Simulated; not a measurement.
# Single-point calculation of TlBi$_{2}$

- system: TlBi$_{2}$ (P6/mmm, 3 atoms in the cell)
- method: DFT, PBE, plane waves, PAW, no spin polarisation

The structure derives from a Materials Project entry. Figures and captions count atoms from 1; the log counts them from 0 in places.

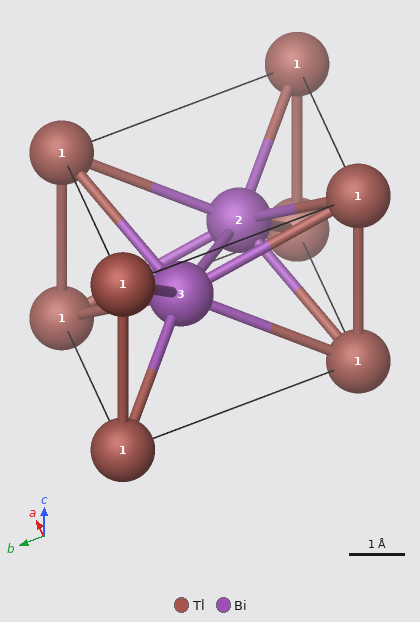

Fig. 1: The structure as given in the input (ball-and-stick view of the cell of the calculation, seen at an oblique angle; atoms are numbered from 1 in the order of the input). Near neighbours in the crystal (not all of them lie inside the picture): Tl has 12 Bi at 3.75 Å and 2 Tl at 3.38 Å; Bi has 5 Bi at 3.34 to 3.38 Å and 6 Tl at 3.75 Å.

## The input
```yaml
crystal:
  lattice:
    - [5.7896099654, 0.0, 0.0]
    - [-2.8948049827, 5.0139493081, 0.0]
    - [0.0, 0.0, 3.3826244961]
  atoms:
    - { symbol: Tl, position: [0.0, 0.0, 0.0] }
    - { symbol: Bi, position: [0.6666666667, 0.3333333333, 0.5] }
    - { symbol: Bi, position: [0.3333333333, 0.6666666667, 0.5] }
basis:
  ecutwfc: 240.0
kpoints:
  mp_grid: { grid: [9, 9, 12] }
  band_path:
    path:
      - [[0.0, 0.0, 0.0], [0.5, 0.0, 0.0], [0.33333333, 0.33333333, 0.0], [0.0, 0.0, 0.0], [0.0, 0.0, 0.5], [0.5, 0.0, 0.5], [0.33333333, 0.33333333, 0.5], [0.0, 0.0, 0.5]]
      - [[0.5, 0.0, 0.5], [0.5, 0.0, 0.0]]
      - [[0.33333333, 0.33333333, 0.5], [0.33333333, 0.33333333, 0.0]]
    npoints: 14
hamiltonian:
  xc: pbe
scf:
  occupations: { method: fermi_dirac, width: 0.15 }
  n_extra_bands: 7
output:
  forces: true
  stress: true
  eigenvalues: true
  populations: true
  dos: { projected: true, de: 0.02, nscf_kmesh: { grid: [14, 14, 18] } }
  bader: true
  write_density: true
  write_potential: true
  elf: true
  volumetric_format: npy
```

Machine: 1 thread of Intel Xeon (Granite Rapids), 16 GiB of memory available, shared host.

Launch command:
```bash
dft run input.yaml --threads 1 --pin off --max-ram 2560MiB --backend cpu --events-out ev --progress --plain --runs-dir out
```

## Output
```
Warning: basis.ecutwfc = 240 eV is below the records' recommended 420 eV, and the density's cutoff is lower with it unless basis.ecutrho_ratio is high enough to keep the records' density cutoff: compare with a run at a higher cutoff
scf.n_extra_bands = 7 over 22 filled bands (N_el = 43.0): the run solves 29 bands
Engine: dft, x86_64-unknown-linux-gnu
Pseudopotentials: kind: paw
Pseudopotential: Tl, paw, valence charge 13, recommended cutoff 420 eV (normal), Tl.paw
Pseudopotential: Bi, paw, valence charge 15, recommended cutoff 420 eV (normal), Bi.paw
Functional definition: PBE
  parameter kappa = 0.804
  parameter beta = 0.06672455060314922
  exchange = pbe_x(kappa = kappa, mu = beta*pi^2/3)
  correlation = pbe_c(beta = beta)
Crystal: 3 atoms, lattice volume = 98.194 Å³
Basis set: ecut = 240 eV, 855 PW (Γ), exchange–correlation on 60×60×36 points (8 copies of the dense FFT grid, shifted against one another)
Bands: 29, of which v1, the nominal top of the filled ones, is band 22 counted from 1 (21 counted from 0)
Symmetry: 24 space group operations
Space group: P6/mmm (ITA 191), of the structure as read, at distance tolerance 4.6e-5 Å
k-points: 84 of 972
Non-local potential: Tl, projectors of the file, l = 0: 2, l = 1: 2, l = 2: 2, l = 3: 1
Non-local potential: Bi, projectors of the file, l = 0: 2, l = 1: 2, l = 2: 2, l = 3: 2
PAW form: soft (Blöchl's): semilocal exchange-correlation on the pseudo side does not see the compensation charge
PAW one-centre angular grid: Tl, 590 points (default); XC on 64 Gauss nodes
PAW one-centre angular grid: Bi, 590 points (default); XC on 64 Gauss nodes
Initial density: superposition of atomic densities (neutral atoms: chi_scale 0, normalization atom), corrected by the library's trained network
Initial wavefunctions: pseudopotential atomic-orbital guess
Functional: x = pbe(κ = 0.804, μ = 0.2195149727645171), c = pbe(β = 0.06672455060314922)
SCF iter   1: F=—  HF=-36233.113098 eV  |F-HF|=—  |Δ(HF+E_count)|=         —  Δρ=2.02e-2  dr2=1.76e-1  ethr=1.77e-3  ⟨swp⟩=7.8  Hψ=11017  notcnv=0  defer=1
preconditioner: auto → Kerker (q_TF=auto, 2.378 Å⁻¹)  [metal: Δε(μ)=0.039 eV  Ē_g=18.904 eV  σ=0.150 eV  W_gap=0.06  n_scr=26 (ndim 8)  ℏωp=24.6 eV  f_vac=0.000  D(μ)=1.47/eV (n_scr^D=6)]
SCF iter   2: F=—  HF=-36233.040242 eV  |F-HF|=—  |Δ(HF+E_count)|=   7.29e-2  Δρ=9.23e-3  dr2=3.04e-2  ethr=4.10e-4  ⟨swp⟩=3.0  Hψ=5207  notcnv=0  defer=2
SCF iter   3: F=—  HF=-36233.031906 eV  |F-HF|=—  |Δ(HF+E_count)|=   8.34e-3  Δρ=1.36e-3  dr2=9.30e-4  ethr=7.06e-5  ⟨swp⟩=2.0  Hψ=3962  notcnv=0  defer=2
SCF iter   4: F=—  HF=-36233.032428 eV  |F-HF|=—  |Δ(HF+E_count)|=   5.22e-4  Δρ=1.64e-4  dr2=6.34e-5  ethr=2.16e-6  ⟨swp⟩=2.0  Hψ=3110  notcnv=0  defer=2
SCF iter   5: F=—  HF=-36233.032369 eV  |F-HF|=—  |Δ(HF+E_count)|=   5.89e-5  Δρ=4.59e-5  dr2=5.43e-6  ethr=1.47e-7  ⟨swp⟩=2.2  Hψ=2931  notcnv=0  defer=2
SCF iter   6: F=—  HF=-36233.032368 eV  |F-HF|=—  |Δ(HF+E_count)|=   9.87e-7  Δρ=1.07e-5  dr2=1.51e-7  ethr=1.26e-8  ⟨swp⟩=2.0  Hψ=2927  notcnv=0  defer=2
SCF iter   7: F=-36233.032368 eV  HF=-36233.032368 eV  |F-HF|=1.16e-9  |Δ(HF+E_count)|=   1.14e-9  Δρ=3.42e-6  dr2=1.43e-8  ethr=2.33e-10  ⟨swp⟩=9.6  Hψ=15836  notcnv=0
SCF 1 converged in 7 iterations: F = -36233.032368 eV  dr2 = 1.43e-8
  greatest PAW one-centre occupation: 1.002 electrons in one spin orbital (limit 2), on the Bi atom at site 2 (counted from 0), in its partial waves of l = 2
```

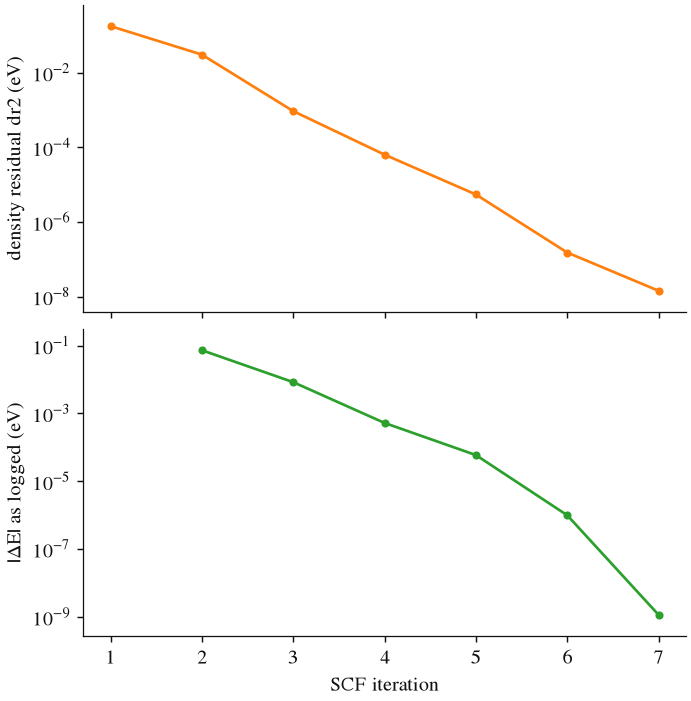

Fig. 2: Convergence of the self-consistent field: density residual dr2 and size of the energy change against the SCF iteration. The residual falls at every step.

```
NSCF: frozen V_eff on 129 k-points
NSCF: frozen V_eff on 240 k-points
SCF converged after 7 iterations
Free energy (F): -36233.032368 eV
Harris-Foulkes:  -36233.032368 eV  (|F-HF|=1.16e-9)
Internal energy: -36232.921675 eV  (E = F + TS)
E sigma→0 (E₀):  -36232.977021 eV
Entropy (-TS):   -0.110694 eV (-36.898 meV/atom)
Fermi energy:    10.262848 eV
--- Per-component energies (eV) ---
  E_band       = -208.109362
  E_kinetic    = 956.012872
  E_local      = -3847.114767  (includes V_loc(G=0)·N_el)
  E_nonlocal   = 1410.786115
  E_hartree    = 1271.157365
  E_xc         = -537.120371
  E_vxc        = -435.303924  (∫ρ·V_xc dr)
  E_paw        = -31480.354382  (= ΣΔE_a)
  E_vpaw       = -834.791355  (= ΣTr[D̂ρ^β])
  E_aug_tail   = -0.013296  (compensation charges beyond the density's cutoff)
  E_ewald      = -4006.275211
  E_smearing   = -0.110694  (= −TS)
  E_closure    = 0.000000  (closes the sum)
  Σ components = -36233.032368   (vs F -36233.032368, Δ=0.00e0)
--- Forces (eV/Å), atoms counted from 1 ---
  atom   1  Tl     0.00000000    -0.00000000     0.00000000
  atom   2  Bi     0.00000000    -0.00000000     0.00000000
  atom   3  Bi    -0.00000000     0.00000000     0.00000000
  max |Σ_I F_I| component: 3.70e-17 eV/Å
--- Stress (GPa, compression-positive) ---
        0.004031      -0.000000       0.000000
       -0.000000       0.004031       0.000000
        0.000000       0.000000       0.005174
  P = ⅓ Tr σ = 0.0044 GPa (0.044 kbar)
--- Band table (eV; the first three rows and the last of 84) ---
  k-point 0: bands = ["-12.9858", "-12.9145", "-12.8815", "-12.8815", "-12.8762", "-12.8762", "-12.8715", "-12.8715", "-12.7342", "-12.7342", "-2.4899", "-1.8044", "-1.5256", "-1.5256", "-1.3775", "-1.3775", "0.1945", "4.1393", "7.1697", "7.1697", "8.4569", "8.4569", "12.7826", "15.6819", "16.4896", "16.4896", "16.9034", "19.0408", "20.3122"]
  k-point 1: bands = ["-12.9645", "-12.8824", "-12.8824", "-12.8600", "-12.8563", "-12.8563", "-12.8479", "-12.8479", "-12.7827", "-12.7827", "-2.4132", "-1.7492", "-1.5182", "-1.5182", "-1.3983", "-1.3983", "0.2673", "4.1981", "7.2593", "7.2593", "8.5678", "8.5678", "11.8397", "14.8070", "16.4543", "16.4543", "17.8322", "18.0863", "19.8212"]
  k-point 2: bands = ["-12.8960", "-12.8825", "-12.8825", "-12.8815", "-12.8519", "-12.8519", "-12.8444", "-12.8444", "-12.7832", "-12.7832", "-2.1885", "-1.6531", "-1.5080", "-1.5080", "-1.4397", "-1.4397", "0.4761", "4.3601", "7.4799", "7.4799", "8.8922", "8.8922", "10.2315", "13.0522", "15.9386", "16.2196", "16.2196", "18.2082", "18.2082"]
  k-point 83: bands = ["-12.9252", "-12.9189", "-12.8898", "-12.8898", "-12.8642", "-12.8642", "-12.8539", "-12.7776", "-12.7383", "-12.7383", "-1.6827", "-1.6827", "-1.4707", "-1.4707", "-1.2584", "0.3212", "0.3212", "5.5123", "6.6884", "6.6884", "6.8079", "10.8082", "10.8082", "11.5166", "13.4164", "13.4164", "14.7891", "15.1440", "19.3349"]
--- Löwdin populations: 3 sites ---
  site symbol       q [e]
     0     Tl     13.2074
     1     Bi     14.8483
     2     Bi     14.8483
  spilling = 0.002234 (of n_electrons = 43.000000)
--- Bader charges: 3 sites ---
  site symbol  charge [e]  shift [e]
     0     Tl      0.0953     0.0000
     1     Bi     -0.0476     0.0000
     2     Bi     -0.0477     0.0000
  estimated error of the sums over rays = 4.3e-4 e
```

## File bader_charges.tsv
```
# site	symbol	x_ang	y_ang	z_ang	partial_charge_e	electrons	volume_ang3	relative_density_drop	shared_charge_e	partial_wave_shift_e
# quadrature_error_electrons = 4.3e-4
0	Tl	0.0000	0.0000	0.0000	0.09530	80.90470	30.38	-	0.09530	0.00000
1	Bi	2.8948	1.6713	1.6913	-0.04765	83.04765	33.91	-	-0.04765	0.00000
2	Bi	0.0000	3.3426	1.6913	-0.04765	83.04765	33.91	-	-0.04765	0.00000
```

## Key numbers

- outcome: converged
- space group (tolerance 0.01 Å): P6/mmm (191)
- electrons treated: 43
- free energy: −36233.0324 eV
- Fermi energy: 10.263 eV
- gap on the k-point mesh: none (metallic)
- pressure: 0.00 GPa
- largest force (length of the vector): under 0.001 eV/Å
- wall time: 20 s
- peak memory: 0.43 GiB

## Remarks

These settings are looser than, or depart from, a standard set-up, so the numbers are not reference values for this system. Results for this metal are sensitive to the k-point mesh. The program warns: the cutoff is below the recommended one. Spin–orbit coupling is left out, which matters for Bi and Tl.
